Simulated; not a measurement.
**Single-point calculation of CH6ClNSi**

System: CH6ClNSi.
Method: RKS PBE0-D4/def2-TZVPP.

The geometry is the reactant side of a reaction. The reaction was set up to form Si1–H3 and Si1–N4 and to break H3–N4 (atoms counted from 1 in the order of the input); sticks are drawn by distance alone. The geometry comes from this level: PBE0-D4/def2-TZVP.

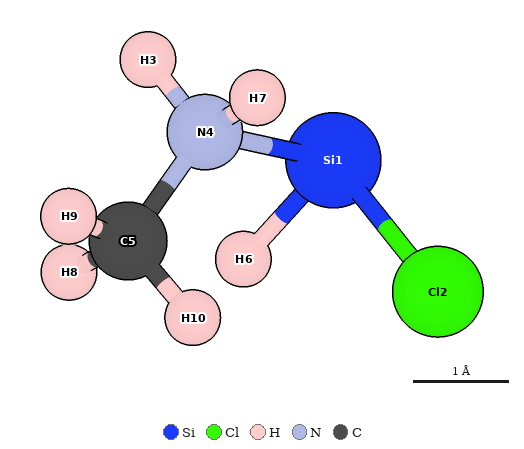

Figure 1. The input geometry (ball-and-stick view, seen at a tilt; atoms are numbered from 1 in the order of the input).

Key numbers

- outcome: converged
- total energy: −23017.1206 eV
- mean-field energy: −23016.9242 eV
- dispersion energy: −0.1964 eV
- SCF solution under orbital rotations: stable
- HOMO: −5.60 eV
- LUMO: −0.34 eV
- hardware: 4 threads of Arm Neoverse V1, 23 GiB of memory available, shared host
- wall time: 2.6 s (CPU time 9.5 s)
- peak memory: 0.53 GiB

Input
```yaml
crystal:
  periodic: [false, false, false]
  atoms:
    - {symbol: Si, position_ang: [-0.700721, 0.003810, -1.812331]}
    - {symbol: Cl, position_ang: [1.429530, 0.007421, -2.155525]}
    - {symbol: H, position_ang: [-1.355085, 0.854072, 0.455967]}
    - {symbol: N, position_ang: [-0.432927, 0.637068, 0.086715]}
    - {symbol: C, position_ang: [0.307388, -0.232041, 1.017928]}
    - {symbol: H, position_ang: [-0.770271, -1.424296, -1.274255]}
    - {symbol: H, position_ang: [0.049062, 1.526957, -0.016077]}
    - {symbol: H, position_ang: [-0.258506, -1.151509, 1.153384]}
    - {symbol: H, position_ang: [0.466660, 0.254504, 1.983039]}
    - {symbol: H, position_ang: [1.264771, -0.475886, 0.561155]}
basis:
  gaussian: {orbitals: def2-TZVPP}
hamiltonian: {xc: pbe0, dispersion: d4}
output: {orbitals: {seedname: orbitals}}
```

Command:
```bash
dft run in.yaml --threads 4 --pin off --events-out ev --progress --plain --max-ram 9574MiB
```

Output
```
Functional definition: PBE0
  name "PBE0"
  cite "Adamo & Barone, J. Chem. Phys. 110, 6158 (1999) doi:10.1063/1.478522"
  cite "Perdew, Burke & Ernzerhof, Phys. Rev. Lett. 77, 3865 (1996) doi:10.1103/PhysRevLett.77.3865"
  parent pbe
  parameter a = 0.25
  parameter kappa = 0.804
  parameter beta = 0.06672455060314922
  exchange = (1 - a)*pbe_x(kappa = kappa, mu = beta*pi^2/3) + a*exact_x
  correlation = pbe_c(beta = beta)
1305 factors; their error is unknown
mean field evaluation 1: about -23011.5789 eV, gradient 5.0e1 eV
mean field evaluation 2: about -23008.0733 eV, gradient 6.4e1 eV
mean field evaluation 4: about -23016.8641 eV, gradient 2.9e0 eV
mean field evaluation 8: about -23016.8813 eV, gradient 3.9e-2 eV
mean field evaluation 16: about -23016.9242 eV, gradient 3.8e-5 eV
mean field -23016.92415685 eV, -845.8563613325 hartree, gradient 3.8e-5 eV, S^2 0.000000; 0 other end points of the search recorded, 0 dependent functions left out
reference -23016.92418610 eV, -845.8563624076 hartree; 25, 25 occupied and 205, 205 virtual orbitals, 1305 factors
Total energy: -23017.12055381 eV, -845.8635787880 hartree
```

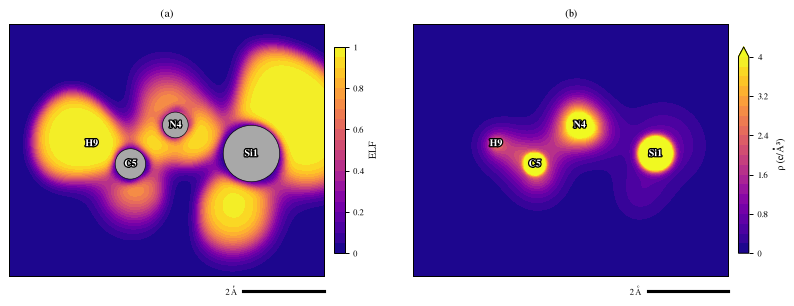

Figure 2. (a) ELF; (b) electron density on the plane of atoms N4, C5 and H9. Grey discs, where drawn, cover atomic cores.

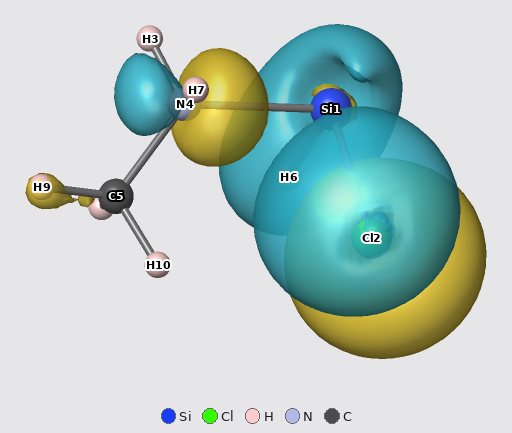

Figure 3. The HOMO−1 at ±0.08 Å⁻³ᐟ² (yellow and cyan are the two phases), seen face on. Its energy is −8.19 eV.

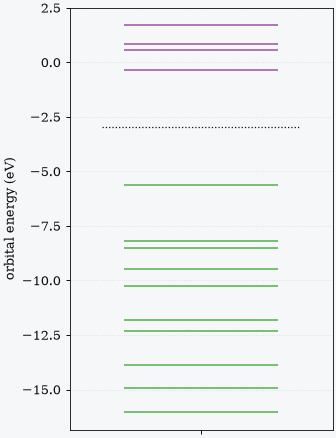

Figure 4. Orbital energies near the frontier; the dotted line parts filled from empty levels, and levels within 0.02 eV of each other stand side by side. Highest filled −5.60 eV, lowest empty −0.34 eV, 5.26 eV apart.
